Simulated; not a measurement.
# Molecular dynamics of C$_{2}$H$_{4}$F$_{2}$O$_{2}$

C$_{2}$H$_{4}$F$_{2}$O$_{2}$, SMILES OCOC(F)F, computed with RKS BLYP/6-31G*.

The geometry comes from this level: PBE0-D4/def2-TZVP.

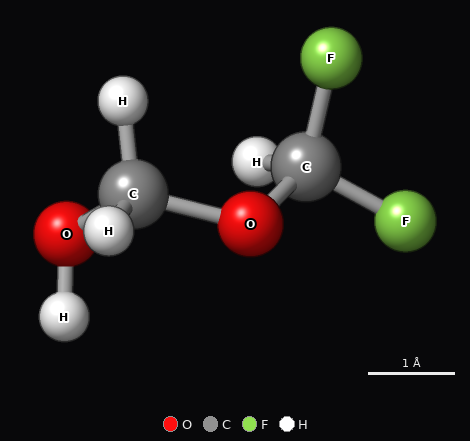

Figure 1. The input geometry (ball-and-stick view, seen at a tilt). Bond lengths as drawn: C–F 1.34 to 1.36 Å, C–H 1.09 Å, C–O 1.36 to 1.42 Å and H–O 0.96 Å.

### Key numbers

- outcome: finished
- mean temperature over the second half: 268 K
- trajectory: 30 steps, 30 fs
- ensemble: nve
- temperature in the input: 500 K
- time step: 1 fs
- potential energy (last step): −11663.7487 eV
- SCF solution under orbital rotations (last step): stable
- largest force (length of the vector) (last step): 3.169 eV/Å
- dipole moment (last step): 2.64 D
- hardware: 4 threads of Arm Neoverse V1, 23 GiB of memory available, shared host
- wall time: 29 s (CPU time 1.8 min)
- peak memory: 0.13 GiB

So short a trajectory is not equilibrated.

### Input file
```yaml
crystal:
  periodic: [false, false, false]
  atoms:
    - {symbol: O, position_ang: [0.447507, -1.567606, -0.608064]}
    - {symbol: C, position_ang: [-0.595934, -0.871895, -0.017031]}
    - {symbol: O, position_ang: [-0.144617, 0.198961, 0.792378]}
    - {symbol: C, position_ang: [0.377342, 1.245562, 0.099835]}
    - {symbol: F, position_ang: [-0.614931, 1.992049, -0.449087]}
    - {symbol: F, position_ang: [1.023728, 2.019608, 0.977919]}
    - {symbol: H, position_ang: [0.944812, -2.022152, 0.078658]}
    - {symbol: H, position_ang: [-1.187828, -1.490297, 0.661211]}
    - {symbol: H, position_ang: [-1.223955, -0.499931, -0.829380]}
    - {symbol: H, position_ang: [1.056874, 0.944603, -0.703337]}
basis:
  gaussian: {orbitals: "6-31G*"}
hamiltonian: {xc: {name: BLYP}}
md: {timestep: 1 fs, n_steps: 30, ensemble: nve, temperature: 500, initial_velocities: maxwell_boltzmann, seed: 645}
```

Launch command:
```bash
dft run in.yaml --threads 4 --pin off --events-out ev --progress --plain --max-ram 10444MiB
```

### Output
```
Functional definition: BLYP
  name "BLYP"
  cite "Becke, Phys. Rev. A 38, 3098 (1988) doi:10.1103/PhysRevA.38.3098"
  cite "Lee, Yang & Parr, Phys. Rev. B 37, 785 (1988) doi:10.1103/PhysRevB.37.785"
  parameter beta = 0.0042
  parameter a = 0.04918
  parameter b = 0.132
  parameter c = 0.2533
  parameter d = 0.349
  exchange = b88_x(beta = beta)
  correlation = lyp_c(a = a, b = b, c = c, d = d)
1036 factors; their error is unknown
mean field evaluation 1: about -11657.5823 eV, gradient 6.3e1 eV
mean field evaluation 2: about -11646.5160 eV, gradient 1.0e2 eV
mean field evaluation 4: about -11664.0685 eV, gradient 3.5e0 eV
mean field evaluation 8: about -11664.0175 eV, gradient 2.6e-1 eV
mean field evaluation 16: about -11664.0176 eV, gradient 2.3e-5 eV
mean field -11664.01762534 eV, -428.6447415761 hartree, gradient 2.3e-5 eV, S^2 0.000000; 0 other end points of the search recorded, 0 dependent functions left out
the calculation of the forces begins
reference -11664.01783948 eV, -428.6447494455 hartree; 25, 25 occupied and 73, 73 virtual orbitals, 1036 factors
md step     0: t =     0.00 fs  T =   500.0 K  F+E_penalty+E_count = -11664.01762534 eV  E_kin = 0.517040 eV  conserved = -11663.50058534 eV  (28 SCF iters)
these checks for a lower state are left out or cut short: starts, cluster_reference, orbital_swaps, neighbouring_geometries, increment
1036 factors; their error is unknown
mean field -11663.96663649 eV, -428.6428677705 hartree, gradient 8.3e-6 eV, S^2 0.000000; 0 other end points of the search recorded, 0 dependent functions left out
the calculation of the forces begins
reference -11663.96685245 eV, -428.6428757069 hartree; 25, 25 occupied and 73, 73 virtual orbitals, 1036 factors
md step     1: t =     1.00 fs  T =   456.0 K  F+E_penalty+E_count = -11663.96663649 eV  E_kin = 0.471493 eV  conserved = -11663.49514300 eV  (30 SCF iters)
[... from here on the SCF iterations and repeated set-up lines of each step are left out, up to the last step ...]
md step     2: t =     2.00 fs  T =   403.4 K  F+E_penalty+E_count = -11663.91028218 eV  E_kin = 0.417102 eV  conserved = -11663.49318063 eV  (31 SCF iters)
md step     3: t =     3.00 fs  T =   369.2 K  F+E_penalty+E_count = -11663.87790358 eV  E_kin = 0.381815 eV  conserved = -11663.49608876 eV  (31 SCF iters)
md step     4: t =     4.00 fs  T =   325.7 K  F+E_penalty+E_count = -11663.83262859 eV  E_kin = 0.336793 eV  conserved = -11663.49583519 eV  (31 SCF iters)
md step     5: t =     5.00 fs  T =   272.0 K  F+E_penalty+E_count = -11663.77456536 eV  E_kin = 0.281282 eV  conserved = -11663.49328318 eV  (31 SCF iters)
md step     6: t =     6.00 fs  T =   239.3 K  F+E_penalty+E_count = -11663.73939658 eV  E_kin = 0.247415 eV  conserved = -11663.49198191 eV  (30 SCF iters)
md step     7: t =     7.00 fs  T =   246.4 K  F+E_penalty+E_count = -11663.74751627 eV  E_kin = 0.254769 eV  conserved = -11663.49274726 eV  (31 SCF iters)
md step     8: t =     8.00 fs  T =   283.4 K  F+E_penalty+E_count = -11663.78790184 eV  E_kin = 0.293106 eV  conserved = -11663.49479570 eV  (31 SCF iters)
md step     9: t =     9.00 fs  T =   323.3 K  F+E_penalty+E_count = -11663.83051168 eV  E_kin = 0.334323 eV  conserved = -11663.49618819 eV  (31 SCF iters)
md step    10: t =    10.00 fs  T =   351.3 K  F+E_penalty+E_count = -11663.85820061 eV  E_kin = 0.363312 eV  conserved = -11663.49488864 eV  (30 SCF iters)
md step    11: t =    11.00 fs  T =   379.9 K  F+E_penalty+E_count = -11663.88808951 eV  E_kin = 0.392852 eV  conserved = -11663.49523777 eV  (31 SCF iters)
md step    12: t =    12.00 fs  T =   401.6 K  F+E_penalty+E_count = -11663.91341407 eV  E_kin = 0.415309 eV  conserved = -11663.49810524 eV  (31 SCF iters)
md step    13: t =    13.00 fs  T =   385.5 K  F+E_penalty+E_count = -11663.89585852 eV  E_kin = 0.398667 eV  conserved = -11663.49719150 eV  (31 SCF iters)
md step    14: t =    14.00 fs  T =   338.5 K  F+E_penalty+E_count = -11663.84447328 eV  E_kin = 0.349995 eV  conserved = -11663.49447833 eV  (32 SCF iters)
md step    15: t =    15.00 fs  T =   295.0 K  F+E_penalty+E_count = -11663.79821248 eV  E_kin = 0.305045 eV  conserved = -11663.49316731 eV  (32 SCF iters)
md step    16: t =    16.00 fs  T =   274.1 K  F+E_penalty+E_count = -11663.77736907 eV  E_kin = 0.283478 eV  conserved = -11663.49389148 eV  (31 SCF iters)
md step    17: t =    17.00 fs  T =   265.0 K  F+E_penalty+E_count = -11663.77014884 eV  E_kin = 0.274074 eV  conserved = -11663.49607499 eV  (31 SCF iters)
md step    18: t =    18.00 fs  T =   241.1 K  F+E_penalty+E_count = -11663.74573566 eV  E_kin = 0.249284 eV  conserved = -11663.49645204 eV  (30 SCF iters)
md step    19: t =    19.00 fs  T =   205.8 K  F+E_penalty+E_count = -11663.70499074 eV  E_kin = 0.212784 eV  conserved = -11663.49220705 eV  (32 SCF iters)
md step    20: t =    20.00 fs  T =   211.4 K  F+E_penalty+E_count = -11663.70936737 eV  E_kin = 0.218620 eV  conserved = -11663.49074734 eV  (32 SCF iters)
md step    21: t =    21.00 fs  T =   269.8 K  F+E_penalty+E_count = -11663.77582089 eV  E_kin = 0.278961 eV  conserved = -11663.49685983 eV  (32 SCF iters)
md step    22: t =    22.00 fs  T =   311.2 K  F+E_penalty+E_count = -11663.82109888 eV  E_kin = 0.321770 eV  conserved = -11663.49932885 eV  (31 SCF iters)
md step    23: t =    23.00 fs  T =   300.1 K  F+E_penalty+E_count = -11663.80583270 eV  E_kin = 0.310277 eV  conserved = -11663.49555574 eV  (31 SCF iters)
md step    24: t =    24.00 fs  T =   277.4 K  F+E_penalty+E_count = -11663.77952781 eV  E_kin = 0.286806 eV  conserved = -11663.49272156 eV  (31 SCF iters)
md step    25: t =    25.00 fs  T =   281.4 K  F+E_penalty+E_count = -11663.78466740 eV  E_kin = 0.290988 eV  conserved = -11663.49367927 eV  (31 SCF iters)
md step    26: t =    26.00 fs  T =   302.0 K  F+E_penalty+E_count = -11663.80866091 eV  E_kin = 0.312300 eV  conserved = -11663.49636111 eV  (31 SCF iters)
md step    27: t =    27.00 fs  T =   302.9 K  F+E_penalty+E_count = -11663.81105638 eV  E_kin = 0.313189 eV  conserved = -11663.49786735 eV  (31 SCF iters)
md step    28: t =    28.00 fs  T =   268.4 K  F+E_penalty+E_count = -11663.77267364 eV  E_kin = 0.277558 eV  conserved = -11663.49511534 eV  (31 SCF iters)
md step    29: t =    29.00 fs  T =   236.1 K  F+E_penalty+E_count = -11663.73575332 eV  E_kin = 0.244139 eV  conserved = -11663.49161405 eV  (32 SCF iters)
these checks for a lower state are left out or cut short: starts, cluster_reference, orbital_swaps, neighbouring_geometries, increment
1036 factors; their error is unknown
mean field -11663.74850419 eV, -428.6348515562 hartree, gradient 8.8e-6 eV, S^2 0.000000; 0 other end points of the search recorded, 0 dependent functions left out
the calculation of the forces begins
reference -11663.74872397 eV, -428.6348596329 hartree; 25, 25 occupied and 73, 73 virtual orbitals, 1036 factors
1036 factors; their error is unknown
mean field evaluation 256: about -11663.8211 eV, gradient 5.5e-1 eV
mean field -11663.74850419 eV, -428.6348515562 hartree, gradient 1.2e-5 eV, S^2 0.000000; 1 other end points of the search recorded, 0 dependent functions left out
the calculation of the forces begins
reference -11663.74872397 eV, -428.6348596329 hartree; 25, 25 occupied and 73, 73 virtual orbitals, 1036 factors
md step    30: t =    30.00 fs  T =   246.3 K  F+E_penalty+E_count = -11663.74850419 eV  E_kin = 0.254729 eV  conserved = -11663.49377469 eV  (30 SCF iters)
```

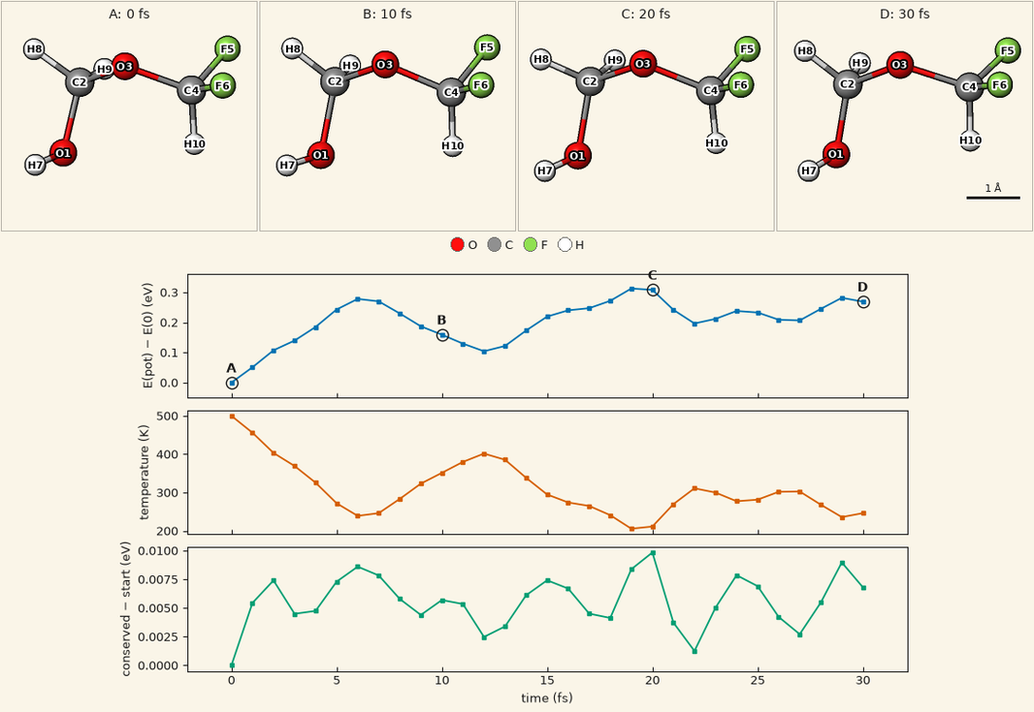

Figure 2. Frames of the molecular dynamics (ball-and-stick, seen at a tilt) above the curves, on which the letters mark them. The trajectory kept here has 31 frames over 30 fs. The temperature starts at 500 K, ranges from 206 to 500 K and averages 268 K over the second half. The potential energy ends 0.269 eV above its first value. The conserved quantity stays within 0.0098 eV. After an unweighted best fit of the last frame on the first, the root-mean-square displacement is 0.15 Å, and H9 has moved furthest (0.28 Å).

```
Total energy: -11663.74872397 eV, -428.6348596329 hartree
Atom 0 at     0.416045    -1.632174    -0.691172 Å, force     0.035470     0.218658    -0.439412 eV/Å
Atom 1 at    -0.548113    -1.001552     0.066973 Å, force    -2.658232     1.211938    -1.227638 eV/Å
Atom 2 at    -0.175280     0.201034     0.796919 Å, force    -0.082274     0.592996     0.319002 eV/Å
Atom 3 at     0.340366     1.310087     0.122142 Å, force     0.816764    -0.847874     0.175111 eV/Å
Atom 4 at    -0.599288     2.065322    -0.532795 Å, force    -0.347689     0.185609     0.618259 eV/Å
Atom 5 at     1.054872     2.062951     1.045863 Å, force    -0.976460    -0.113723    -0.283000 eV/Å
Atom 6 at     0.967334    -2.110177    -0.077231 Å, force     1.155976    -0.738917     0.746373 eV/Å
Atom 7 at    -1.052776    -1.543351     0.867447 Å, force     0.408197    -0.779713     0.370469 eV/Å
Atom 8 at    -1.389523    -0.827889    -0.690564 Å, force     0.836728     0.505944     0.692742 eV/Å
Atom 9 at     1.039858     0.983705    -0.615136 Å, force     0.811520    -0.234918    -0.971906 eV/Å
Dipole moment:     0.064823    -0.546177    -0.001076 e Å
```

### Trajectory as extended XYZ (Å, eV, eV/Å), 10 of the 31 frames kept, from step=0 to step=30
```
10
Properties=species:S:1:pos:R:3:forces:R:3 step=0 time_fs=0.0 energy=-11664.01763 temperature=500.0
O     0.4475   -1.5676   -0.6081    0.2289  -0.1598  -1.2777
C    -0.5959   -0.8719   -0.0170   -0.5121  -0.2312  -0.0063
O    -0.1446    0.1990    0.7924   -0.1908  -0.2195   1.1766
C     0.3773    1.2456    0.0998    0.4899  -0.0891  -0.6021
F    -0.6149    1.9920   -0.4491   -0.9487   0.6431  -0.5960
F     1.0237    2.0196    0.9779    0.7028   0.6899   0.8762
H     0.9448   -2.0222    0.0787    0.4614  -0.3971   0.7098
H    -1.1878   -1.4903    0.6612   -0.2701  -0.1919   0.2454
H    -1.2240   -0.4999   -0.8294   -0.1922   0.0912  -0.2692
H     1.0569    0.9446   -0.7033    0.2308  -0.1356  -0.2567
10
Properties=species:S:1:pos:R:3:forces:R:3 step=3 time_fs=3.0 energy=-11663.87790 temperature=369.2
O     0.4516   -1.5734   -0.6241   -0.0120  -0.2374  -0.4224
C    -0.5877   -0.8847   -0.0092   -1.2131  -0.6173   1.0105
O    -0.1511    0.2166    0.7891   -0.2658  -0.6349   0.8095
C     0.3992    1.2563    0.1152    0.0177  -0.8845  -2.5069
F    -0.6252    1.9987   -0.4560   -0.0227   0.2836  -0.3677
F     1.0216    2.0140    0.9814    1.1198   1.3826   1.5150
H     0.8949   -2.0784    0.0691    0.5825  -0.3897   0.4728
H    -1.2293   -1.4376    0.7323    0.7431  -0.2589  -0.3067
H    -1.2822   -0.6460   -0.7979   -0.2623   0.9123  -0.7302
H     1.1185    0.9121   -0.7002   -0.6872   0.4443   0.5263
10
Properties=species:S:1:pos:R:3:forces:R:3 step=7 time_fs=7.0 energy=-11663.74752 temperature=246.4
O     0.4581   -1.5851   -0.6461    0.4112  -1.2467   1.7626
C    -0.5916   -0.9071    0.0091   -1.6673   0.2676  -0.6098
O    -0.1618    0.2347    0.7911   -0.1465  -0.9318   0.1398
C     0.4262    1.2615    0.1100   -1.9499  -0.3610  -1.1538
F    -0.6386    2.0094   -0.4678    0.8890  -0.0753  -0.1784
F     1.0266    2.0162    0.9965    1.0493   1.3937   1.3024
H     0.8825   -2.1701    0.0769   -0.3019   0.9113  -1.1974
H    -1.1928   -1.4097    0.7906    0.5468  -0.7718  -0.1238
H    -1.3639   -0.7284   -0.8175    1.0075   0.7309   0.7077
H     1.1264    0.9200   -0.6481    0.1618   0.0830  -0.6493
10
Properties=species:S:1:pos:R:3:forces:R:3 step=10 time_fs=10.0 energy=-11663.85820 temperature=351.3
O     0.4649   -1.6004   -0.6536   -1.4217   1.1792  -0.5564
C    -0.6075   -0.9226    0.0197    0.3573   0.3775  -0.4404
O    -0.1708    0.2425    0.7939    0.1021  -0.9538  -0.2816
C     0.4321    1.2618    0.0948   -2.2775   0.3066   0.2599
F    -0.6443    2.0172   -0.4777    1.2042  -0.2239  -0.0999
F     1.0359    2.0251    1.0147    0.5105   0.7006   0.3532
H     0.8570   -2.1706   -0.0099    1.0272  -1.0539   1.2240
H    -1.1080   -1.4594    0.8191   -0.0777  -0.8225   0.1506
H    -1.3433   -0.7147   -0.7815    0.2249   0.5795   0.2122
H     1.1342    0.9407   -0.6552    0.3507  -0.0893  -0.8216
10
Properties=species:S:1:pos:R:3:forces:R:3 step=13 time_fs=13.0 energy=-11663.89586 temperature=385.5
O     0.4654   -1.6113   -0.6620   -0.6863   0.2469   0.4601
C    -0.6210   -0.9361    0.0284    2.0685  -0.6098   1.2943
O    -0.1792    0.2452    0.7953    0.3652  -0.8800  -0.3786
C     0.4227    1.2639    0.0805   -0.8430   0.3292   0.1070
F    -0.6447    2.0240   -0.4880    1.1957  -0.2495   0.0052
F     1.0475    2.0373    1.0346   -0.1117  -0.0582  -0.6408
H     0.8979   -2.2310   -0.0261   -0.1015   0.3620  -0.0734
H    -1.0257   -1.5710    0.8515   -0.2180   0.2634  -0.6329
H    -1.3076   -0.6508   -0.7325   -0.9099   0.3310  -0.7284
H     1.1620    0.9577   -0.7210   -0.7591   0.2648   0.5874
10
Properties=species:S:1:pos:R:3:forces:R:3 step=17 time_fs=17.0 energy=-11663.77015 temperature=265.0
O     0.4606   -1.6237   -0.6696   -0.3612   0.1972   0.4003
C    -0.6187   -0.9591    0.0498    1.1816   0.4031  -0.8509
O    -0.1872    0.2415    0.7942    0.6487  -0.7217  -0.1157
C     0.4005    1.2708    0.0643   -0.5714   0.6502   1.3753
F    -0.6370    2.0314   -0.5016    0.7509  -0.0757   0.1415
F     1.0618    2.0528    1.0561   -0.7292  -0.6904  -1.4539
H     0.9342   -2.2595   -0.0571   -0.5206   0.7526  -0.3111
H    -0.9525   -1.6805    0.8196   -0.6984   0.6939  -0.1704
H    -1.3427   -0.5477   -0.7231    0.4259  -1.0803   0.7092
H     1.1117    1.0080   -0.7407   -0.1263  -0.1288   0.2758
10
Properties=species:S:1:pos:R:3:forces:R:3 step=20 time_fs=20.0 energy=-11663.70937 temperature=211.4
O     0.4542   -1.6314   -0.6731   -1.6592   2.0745  -1.4261
C    -0.6057   -0.9742    0.0613    1.0962   1.0374  -1.5740
O    -0.1893    0.2340    0.7926    0.7097  -0.4767   0.1611
C     0.3790    1.2812    0.0626   -0.6399   0.5904   2.3748
F    -0.6270    2.0365   -0.5112    0.1625   0.2124   0.2280
F     1.0690    2.0610    1.0649   -1.0313  -0.8580  -1.6447
H     0.9197   -2.2160   -0.1034    0.9695  -1.1690   1.5066
H    -0.9618   -1.6984    0.7739   -0.7833   0.1383   0.7801
H    -1.3478   -0.5587   -0.6690    0.2723  -1.0082   0.2078
H     1.0552    1.0370   -0.7248    0.9034  -0.5410  -0.6136
10
Properties=species:S:1:pos:R:3:forces:R:3 step=23 time_fs=23.0 energy=-11663.80583 temperature=300.1
O     0.4408   -1.6304   -0.6819    0.3625  -0.3174   0.7274
C    -0.5848   -0.9831    0.0633    0.7788  -0.2028   0.3439
O    -0.1876    0.2241    0.7918    0.5381  -0.1110   0.3450
C     0.3542    1.2951    0.0764    1.3238  -0.4018   0.8084
F    -0.6163    2.0426   -0.5197   -0.3823   0.4852   0.3220
F     1.0714    2.0654    1.0663   -1.2577  -0.8219  -1.5289
H     0.9581   -2.2341   -0.0584   -0.5989   0.8590  -0.6279
H    -1.0308   -1.6957    0.7840    0.1446   0.5596   0.3090
H    -1.3379   -0.6487   -0.6056   -0.8533   0.0762  -1.2718
H     1.0598    1.0260   -0.7439   -0.0556  -0.1252   0.5730
10
Properties=species:S:1:pos:R:3:forces:R:3 step=27 time_fs=27.0 energy=-11663.81106 temperature=302.9
O     0.4253   -1.6307   -0.6885    0.3286  -0.1177   0.2930
C    -0.5536   -0.9954    0.0671   -2.6222   0.4694  -0.5348
O    -0.1812    0.2101    0.7935    0.1277   0.2443   0.3368
C     0.3366    1.3086    0.1030    2.1463  -1.1069  -0.2154
F    -0.6049    2.0541   -0.5286   -0.6003   0.4903   0.4816
F     1.0658    2.0657    1.0577   -1.2731  -0.5265  -0.9738
H     0.9508   -2.1689   -0.0629    0.3468  -0.0576  -0.0039
H    -1.0924   -1.6227    0.8333    0.9689   0.2324  -0.0878
H    -1.3969   -0.7668   -0.6516    0.8059   0.2544   0.1976
H     1.0586    0.9974   -0.6975   -0.2286   0.1177   0.5068
10
Properties=species:S:1:pos:R:3:forces:R:3 step=30 time_fs=30.0 energy=-11663.74850 temperature=246.3
O     0.4160   -1.6322   -0.6912    0.0355   0.2187  -0.4394
C    -0.5481   -1.0016    0.0670   -2.6582   1.2119  -1.2276
O    -0.1753    0.2010    0.7969   -0.0823   0.5930   0.3190
C     0.3404    1.3101    0.1221    0.8168  -0.8479   0.1751
F    -0.5993    2.0653   -0.5328   -0.3477   0.1856   0.6183
F     1.0549    2.0630    1.0459   -0.9765  -0.1137  -0.2830
H     0.9673   -2.1102   -0.0772    1.1560  -0.7389   0.7464
H    -1.0528   -1.5434    0.8674    0.4082  -0.7797   0.3705
H    -1.3895   -0.8279   -0.6906    0.8367   0.5059   0.6927
H     1.0399    0.9837   -0.6151    0.8115  -0.2349  -0.9719
```
